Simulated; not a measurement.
# ThSb2 (P4/nmm) as a conductor: channels at the Fermi level

Is ThSb2 (P4/nmm) a good ballistic conductor along one low-index direction?

Program: an electronic-structure code. Level of theory: plane-wave DFT, PBEsol, PAW files; ballistic transport by layer matching (Landauer), zero bias, in the first sound run; inputs show where later runs differ. Results are calculated unless marked as measured.

## 1. Set-up

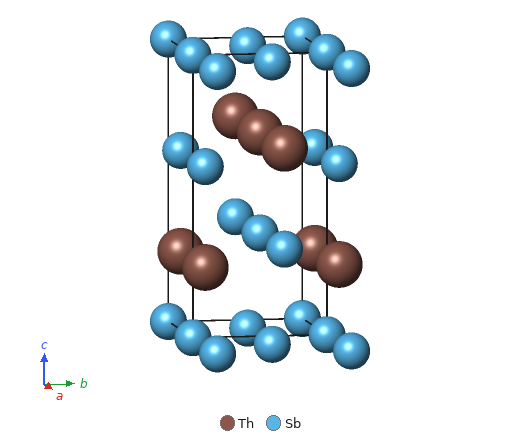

The cell as given, slightly off an axis (thorium brown, antimony blue). 2×1×1 cells are drawn. Some periodic images of atoms are drawn too.

## 2. Ground state

A single point of the primitive cell comes first: the pressure and the density of states show where the cell and the Fermi level stand.

File input.yaml:

```yaml
crystal:
  lattice:
    - [4.40751749, 0.0, 0.0]
    - [0.0, 4.40751749, 0.0]
    - [0.0, 0.0, 9.20471763]
  atoms:
    - { symbol: Th, position: [0.5, 0.0, 0.27738591] }
    - { symbol: Th, position: [0.0, 0.5, 0.72261409] }
    - { symbol: Sb, position: [0.5, 0.5, 0.0] }
    - { symbol: Sb, position: [0.0, 0.0, 0.0] }
    - { symbol: Sb, position: [0.5, 0.0, 0.63443252] }
    - { symbol: Sb, position: [0.0, 0.5, 0.36556748] }
hamiltonian:
  xc: pbesol
scf:
  occupations: { method: fermi_dirac, width: 0.05 }
kpoints:
  mp_grid: { grid: [9, 9, 5] }
output:
  dos: { projected: false, e_range: [-8, 6], de: 0.05 }
  forces: true
  stress: true
```

On the command line:

```
dft run input.yaml --threads 4 --pin off --max-ram 8192MiB --backend cpu --events-out ev --progress --plain --runs-dir out
```

Numbers of over 12 decimals in the logs are rounded to 6 here.

Output:

```text
Engine: dft, x86_64-unknown-linux-gnu
Pseudopotentials: kind: paw
Pseudopotential: Th, paw, valence charge 12, recommended cutoff 420 eV (normal), Th.paw
Pseudopotential: Sb, paw, valence charge 15, recommended cutoff 420 eV (normal), Sb.paw
Functional definition: PBEsol
  exchange = pbesol_x
  correlation = pbesol_c
Crystal: 6 atoms, lattice volume = 178.813 Å³
Basis set: ecut = 420 eV, 3535 PW (Γ), exchange–correlation on 60×60×128 points (8 copies of the dense FFT grid, shifted against one another)
Bands: 51, of which v1, the nominal top of the filled ones, is band 42 counted from 1 (41 counted from 0)
Symmetry: 16 space group operations
Space group: P4/nmm (ITA 129), of the structure as read, at distance tolerance 5.6e-5 Å
k-points: 45 of 405
Non-local potential: Th, projectors of the file, l = 0: 3, l = 1: 2, l = 2: 2, l = 3: 3
Non-local potential: Sb, projectors of the file, l = 0: 2, l = 1: 2, l = 2: 2, l = 3: 2
PAW form: soft (Blöchl's): semilocal exchange-correlation on the pseudo side does not see the compensation charge
PAW frozen core: Th, regenerated for the run's functional, and the local potential with it (the file was generated under x = pbe(κ = 0.804, μ = 0.219515), c = pbe(β = 0.066725))
PAW frozen core: Sb, regenerated for the run's functional, and the local potential with it (the file was generated under x = pbe(κ = 0.804, μ = 0.219515), c = pbe(β = 0.066725))
PAW one-centre angular grid: Th, 590 points (default); XC on 64 Gauss nodes
PAW one-centre angular grid: Sb, 590 points (default); XC on 64 Gauss nodes
Initial density: superposition of atomic densities (neutral atoms: chi_scale 0, normalization atom), corrected by the library's trained network
Initial wavefunctions: pseudopotential atomic-orbital guess
Functional: x = pbesol(κ = 0.804, μ = 0.123457), c = pbesol(β = 0.046)
SCF iter   1: F=—  HF=-51749.327859 eV  |F-HF|=—  |Δ(HF+E_count)|=         —  Δρ=5.75e-3  dr2=4.10e-2  ethr=1.77e-3  ⟨swp⟩=6.7  Hψ=8886  notcnv=0  defer=4
preconditioner: auto → Kerker (q_TF=auto, 2.405 Å⁻¹)  [metal: Δε(μ)=0.020 eV  Ē_g=5.639 eV  σ=0.050 eV  W_gap=0.10  n_scr=38 (ndim 8)  ℏωp=14.7 eV  f_vac=0.000  D(μ)=2.64/eV (n_scr^D=16)]
SCF iter   2: F=—  HF=-51749.327271 eV  |F-HF|=—  |Δ(HF+E_count)|=   5.88e-4  Δρ=3.40e-3  dr2=1.97e-2  ethr=4.89e-5  ⟨swp⟩=2.0  Hψ=2933  notcnv=0  defer=12
SCF iter   3: F=—  HF=-51749.329190 eV  |F-HF|=—  |Δ(HF+E_count)|=   1.92e-3  Δρ=7.20e-4  dr2=6.65e-4  ethr=2.34e-5  ⟨swp⟩=3.0  Hψ=4130  notcnv=0  defer=12
SCF iter   4: F=—  HF=-51749.328927 eV  |F-HF|=—  |Δ(HF+E_count)|=   2.62e-4  Δρ=1.80e-4  dr2=1.36e-4  ethr=7.91e-7  ⟨swp⟩=2.0  Hψ=4013  notcnv=0  defer=12
SCF iter   5: F=—  HF=-51749.328919 eV  |F-HF|=—  |Δ(HF+E_count)|=   8.40e-6  Δρ=6.87e-5  dr2=4.73e-5  ethr=1.62e-7  ⟨swp⟩=1.0  Hψ=2212  notcnv=0  defer=12
SCF iter   6: F=—  HF=-51749.328903 eV  |F-HF|=—  |Δ(HF+E_count)|=   1.57e-5  Δρ=3.80e-5  dr2=8.81e-6  ethr=5.63e-8  ⟨swp⟩=2.0  Hψ=2597  notcnv=0  defer=17
SCF iter   7: F=—  HF=-51749.328902 eV  |F-HF|=—  |Δ(HF+E_count)|=   1.44e-6  Δρ=1.57e-5  dr2=1.02e-6  ethr=1.05e-8  ⟨swp⟩=2.2  Hψ=2803  notcnv=0  defer=17
SCF iter   8: F=-51749.328902 eV  HF=-51749.328902 eV  |F-HF|=3.51e-8  |Δ(HF+E_count)|=   2.22e-7  Δρ=3.12e-6  dr2=4.29e-8  ethr=1.19e-10  ⟨swp⟩=11.0  Hψ=12536  notcnv=0
SCF 1 converged in 8 iterations: F = -51749.328902 eV  dr2 = 4.29e-8
  greatest PAW one-centre occupation: 0.996 electrons in one spin orbital (limit 2), on the Sb atom at site 3 (counted from 0), in its partial waves of l = 2
SCF converged after 8 iterations
Free energy (F): -51749.328902 eV
Harris-Foulkes:  -51749.328902 eV  (|F-HF|=3.51e-8)
Internal energy: -51749.308595 eV  (E = F + TS)
E sigma→0 (E₀):  -51749.318749 eV
Entropy (-TS):   -0.020306 eV (-3.384 meV/atom)
Fermi energy:    12.023165 eV
--- Per-component energies (eV) ---
  E_band       = -603.331853
  E_kinetic    = 1280.678036
  E_local      = -6994.148450  (includes V_loc(G=0)·N_el)
  E_nonlocal   = 1779.118201
  E_hartree    = 3076.929759
  E_xc         = -1322.709875
  E_vxc        = -743.419738  (∫ρ·V_xc dr)
  E_paw        = -41750.699481  (= ΣΔE_a)
  E_vpaw       = -2079.426408  (= ΣTr[D̂ρ^β])
  E_aug_tail   = -0.000009  (compensation charges beyond the density's cutoff)
  E_ewald      = -7820.078862
  E_core_change = 1.602085  (= ΣΔE_core)
  E_smearing   = -0.020306  (= −TS)
  E_closure    = -0.000000  (closes the sum)
  Σ components = -51749.328902   (vs F -51749.328902, Δ=0.00e0)
--- Forces (eV/Å), atoms counted from 1 ---
  atom   1  Th     0.00000000     0.00000000    -0.03141588
  atom   2  Th     0.00000000     0.00000000     0.03141588
  atom   3  Sb     0.00000000     0.00000000     0.00000000
  atom   4  Sb     0.00000000     0.00000000     0.00000000
  atom   5  Sb     0.00000000     0.00000000     0.02790491
  atom   6  Sb     0.00000000     0.00000000    -0.02790491
  max |Σ_I F_I| component: 0.00e0 eV/Å
--- Stress (GPa, compression-positive) ---
       -2.931576       0.000000       0.000000
        0.000000      -2.931576       0.000000
        0.000000       0.000000      -3.174167
  P = ⅓ Tr σ = -3.0124 GPa (-30.124 kbar)
--- Band table (eV; the first three rows and the last of 45) ---
  k-point 0: bands = [... 38 lower, 10.9078, 11.7785, 12.0001, 12.0001, 12.6052, 13.4590, 13.5290, 13.5290, ... 5 higher]
  k-point 1: bands = [... 38 lower, 10.8730, 11.9159, 12.0319, 12.0319, 12.3204, 13.3030, 13.3945, 13.5513, ... 5 higher]
  k-point 2: bands = [... 38 lower, 10.8202, 11.5024, 12.0815, 12.0815, 12.2020, 12.9964, 13.5526, 13.5788, ... 5 higher]
  k-point 44: bands = [... 38 lower, 10.9320, 10.9714, 11.2718, 11.4683, 13.6198, 13.6792, 13.7220, 13.7722, ... 5 higher]
```

Wall time 2.6 s (4 threads of AMD EPYC 9R45, shared host); peak memory 0.77 GiB; 9.7 s of CPU time.

Numbers from this step:

* free energy: -51749.3289 eV
* energy at zero smearing: -51749.3187 eV
* Fermi energy: 12.02 eV
* pressure: -3.012 GPa

The density of states has structure finer than the step of the table below, so its rows give means over 0.5 eV, whole bins alone (the curve runs from -8 to 1.6 eV). Peaks (eV: height): -2.80: 5.68, -1.85: 8.05, -1.45: 10.5, -0.80: 7.97.

Cut short of the highest computed levels, where the bands run out. The density of states by energy, zero at the Fermi level; means over each step:

| energy (eV) | density of states (states/eV a cell) |
| --- | --- |
| -7.5 | 0.536 |
| -7.0 | 0.324 |
| -6.5 | 0.113 |
| -6.0 | 0 |
| -5.5 | 0 |
| -5.0 | 0.504 |
| -4.5 | 1.07 |
| -4.0 | 2.69 |
| -3.5 | 3.25 |
| -3.0 | 3.76 |
| -2.5 | 4.61 |
| -2.0 | 6.37 |
| -1.5 | 6.83 |
| -1.0 | 4.92 |
| -0.5 | 4.82 |
| 0.0 | 2.26 |
| 0.5 | 2.03 |
| 1.0 | 3.19 |

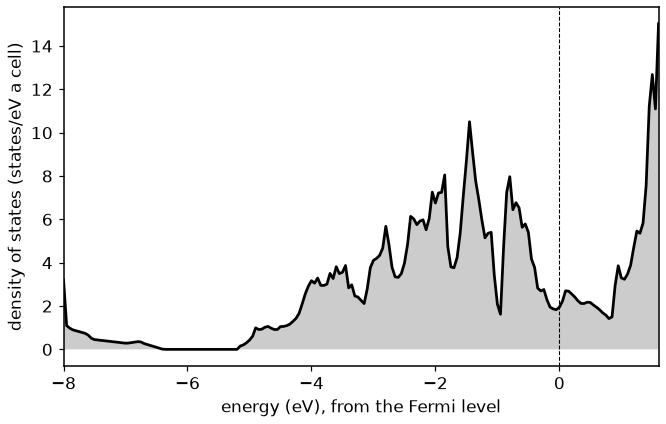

Density of states, plotted against energy.

The pressure of -3.0 GPa shows that this functional would shrink the cell, by an amount that the stiffness sets; the lattice is kept as given.

## 3. Current along the normal of (001)

System of this step: ThSb2. The structure is tetragonal, space group P4/nmm (No. 129). Conventional cell: a = 4.408 Å, b = 4.408 Å, c = 9.205 Å, α = 90.00°, β = 90.00°, γ = 90.00°. Sb has 4 Sb at 3.12 Å and 4 Th at 3.37 Å nearest. Nearest to Th lie 9 Sb at 3.22 to 3.37 Å. Nearest to Sb lie 5 Th at 3.22 to 3.29 Å. built on the (0 0 1) plane. Farther neighbours are not listed.

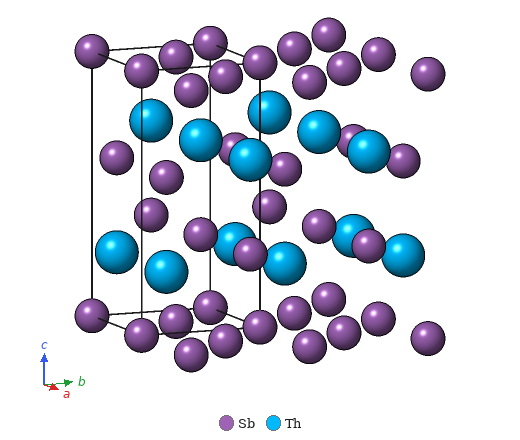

The cell of this step (antimony purple, thorium blue). 2×2×1 cells are drawn. Some periodic images of atoms are drawn too.

File input.yaml:

```yaml
crystal:
  lattice:
    - [4.40751749, 0.0, 0.0]
    - [0.0, 4.40751749, 0.0]
    - [0.0, 0.0, 9.20471763]
  atoms:
    - { symbol: Sb, position: [0.0, 0.0, 0.0] }
    - { symbol: Sb, position: [0.5, 0.5, 0.0] }
    - { symbol: Th, position: [0.5, 0.0, 0.27738591] }
    - { symbol: Sb, position: [0.0, 0.5, 0.36556748] }
    - { symbol: Sb, position: [0.5, 0.0, 0.63443252] }
    - { symbol: Th, position: [0.0, 0.5, 0.72261409] }
hamiltonian:
  xc: pbesol
scf:
  occupations: { method: fermi_dirac, width: 0.05 }
kpoints:
  mp_grid: { grid: [9, 9, 5] }
output:
  transmission:
    leads: [[0, 0]]
    kmesh: [16, 16]
    e_range: [-0.27, 0.27]
    de: 0.036
```

Output:

```text
[...]
Crystal: 6 atoms, lattice volume = 178.813 Å³
Basis set: ecut = 420 eV, 3535 PW (Γ)
Bands: 51, of which v1, the nominal top of the filled ones, is band 42 counted from 1 (41 counted from 0)
Symmetry: 16 space group operations
[...]
k-points: 45 of 405
[...]
SCF iter   1: F=—  HF=-51749.328115 eV  |F-HF|=—  |Δ(HF+E_count)|=         —  Δρ=5.75e-3  dr2=4.07e-2  ethr=1.77e-3  ⟨swp⟩=6.6  Hψ=8853  notcnv=0  defer=4
[...]
SCF iter   8: F=-51749.328890 eV  HF=-51749.328890 eV  |F-HF|=3.39e-8  |Δ(HF+E_count)|=   2.22e-7  Δρ=3.08e-6  dr2=4.15e-8  ethr=1.19e-10  ⟨swp⟩=9.0  Hψ=9026  notcnv=0
SCF 1 converged in 8 iterations: F = -51749.328890 eV  dr2 = 4.15e-8
[...]
transmission: 80 of 720 steps passed
transmission: 144 of 720 steps passed
[...]
transmission: 720 of 720 steps passed
SCF converged after 8 iterations
Free energy (F): -51749.328890 eV
[...]
Internal energy: -51749.308584 eV  (E = F + TS)
E sigma→0 (E₀):  -51749.318737 eV
Entropy (-TS):   -0.020306 eV (-3.384 meV/atom)
Fermi energy:    12.023164 eV
[...]
--- Band table (eV; the first three rows and the last of 45) ---
  k-point 0: bands = [... 38 lower, 10.9078, 11.7785, 12.0001, 12.0001, 12.6052, 13.4590, 13.5290, 13.5290, ... 5 higher]
  k-point 1: bands = [... 38 lower, 10.8730, 11.9159, 12.0319, 12.0319, 12.3204, 13.3030, 13.3945, 13.5513, ... 5 higher]
  k-point 2: bands = [... 38 lower, 10.8202, 11.5024, 12.0815, 12.0815, 12.2020, 12.9964, 13.5526, 13.5788, ... 5 higher]
  k-point 44: bands = [... 38 lower, 10.9320, 10.9714, 11.2718, 11.4683, 13.6198, 13.6792, 13.7220, 13.7722, ... 5 higher]
--- Transmission ---
  basis      : 177 plane waves across, 16 finite elements along
  points     : 45, standing for a mesh of 16 x 16
  filling    : by the input's occupations and mesh, since the crystals that have channels conduct as metals do. If one of these is a semiconductor, that mesh has misplaced its level
  energies   : 16 from -0.270000 to 0.270000 eV about the Fermi level, 0.036000 eV apart; the leads are filled to 0.000000 eV, and channels, transmission and decay are at 0.018000 eV
  crystal 0  : Sb4Th2, at the sites [0, 0], period 9.2047 Å: whole cells are its period
    offset         : up to 0.0000 Å between an atom of the period and one for which it stands
    filled         : 45.0 meV over the level at which it is neutral
    channels       : 5.000000e-1 a spin
    conductance    : 2.0468e14 S/m² at 300 K; may be off by some 0.0 % by where its bands' edges are placed, 15.1 % from the k-mesh, 6.2 % from the distance to neutral
    slowest decay  : 0.0168 /Å at (0.3750, 0.1250)
```

It took 88 s on 4 threads; peak memory 0.96 GiB; 4.4 min of CPU time.

Numbers from this step:

* cell area: 19.43 Å²
* ballistic conductance of the lead: 2.05e14 S/m²
* estimated errors of the lead's conductance: 0, 15.1, 6.2 % (band edges, k-mesh, distance from neutral)
* lead conductance per cell: 0.5132 G₀

Per spin. Open channels, zone mean, lead against energy, zero at the Fermi level:

| energy (eV) | open channels, zone mean, lead |
| --- | --- |
| -0.270 | 0.629 |
| -0.234 | 0.633 |
| -0.198 | 0.555 |
| -0.162 | 0.477 |
| -0.126 | 0.617 |
| -0.090 | 0.586 |
| -0.054 | 0.539 |
| -0.018 | 0.516 |
| 0.018 | 0.5 |
| 0.054 | 0.453 |
| 0.090 | 0.508 |
| 0.126 | 0.539 |
| 0.162 | 0.492 |
| 0.198 | 0.492 |
| 0.234 | 0.445 |
| 0.270 | 0.457 |

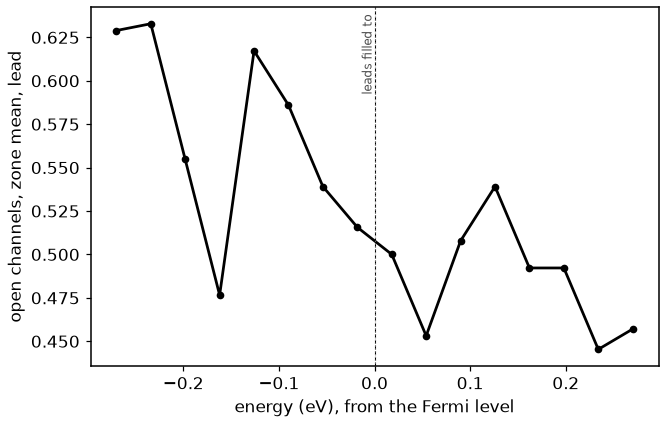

Open channels, zone mean, lead, plotted against energy.

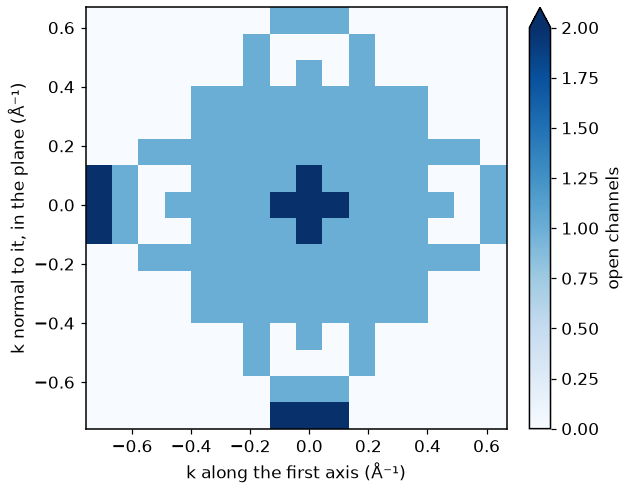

Open channels over k1 and k2. At -0.0180 eV from the Fermi level (the log's summary may quote the solved energy on the other side of it).

K parallel (0, 0); listed up to 1.5 Å⁻¹. Im kz of the slowest decaying states against energy, zero at the Fermi level:

| energy (eV) | decay 1 (Å⁻¹) | decay 2 (Å⁻¹) | decay 3 (Å⁻¹) | decay 4 (Å⁻¹) |
| --- | --- | --- | --- | --- |
| -0.270 | 0.0557 | 0.253 | 0.298 | 0.525 |
| -0.234 | 0.243 | 0.294 | 0.519 | 1.28 |
| -0.198 | 0.230 | 0.291 | 0.512 | 1.27 |
| -0.162 | 0.214 | 0.287 | 0.506 | 1.27 |
| -0.126 | 0.192 | 0.284 | 0.499 | 1.26 |
| -0.090 | 0.163 | 0.280 | 0.493 | 1.25 |
| -0.054 | 0.117 | 0.276 | 0.487 | 1.25 |
| -0.018 | 0.272 | 0.481 | 1.24 | 1.40 |
| 0.018 | 0.267 | 0.475 | 1.24 | 1.40 |
| 0.054 | 0.263 | 0.470 | 1.23 | 1.39 |
| 0.090 | 0.109 | 0.258 | 0.464 | 1.22 |
| 0.126 | 0.165 | 0.253 | 0.459 | 1.22 |
| 0.162 | 0.2 | 0.248 | 0.454 | 1.21 |
| 0.198 | 0.226 | 0.243 | 0.449 | 1.21 |
| 0.234 | 0.237 | 0.247 | 0.444 | 1.20 |
| 0.270 | 0.0346 | 0.232 | 0.263 | 0.439 |

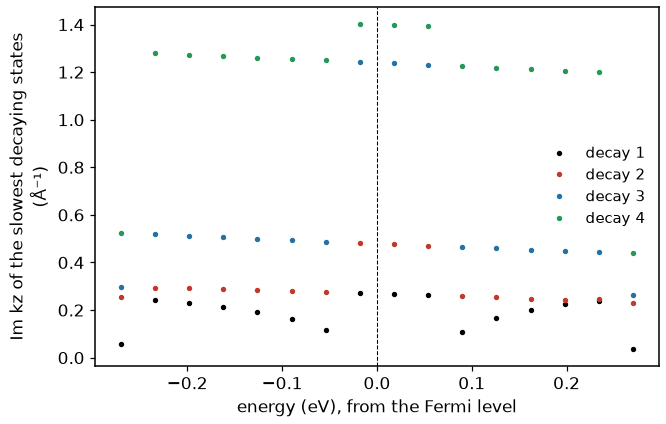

Im kz of the slowest decaying states against energy.

The program's largest error estimate for it is 15 %, from the k-mesh.

By hand: G/A = G0 N/A = 7.748×10⁻⁵ S × 0.5132 / 19.43×10⁻²⁰ m² = 0.205×10¹⁵ S/m², with N the thermal mean of the channels per spin.

[end of part 1 of 2]

[Logs are printed without paths, hosts, clocks, repeated set-up lines and the standing remarks that a program may print on its own settings, such as how far it seeks lower states.]

[Hosts, paths, dates, database ids (printed as entryN), source tags and the programs' standing remarks are cut or masked in the printed files.]
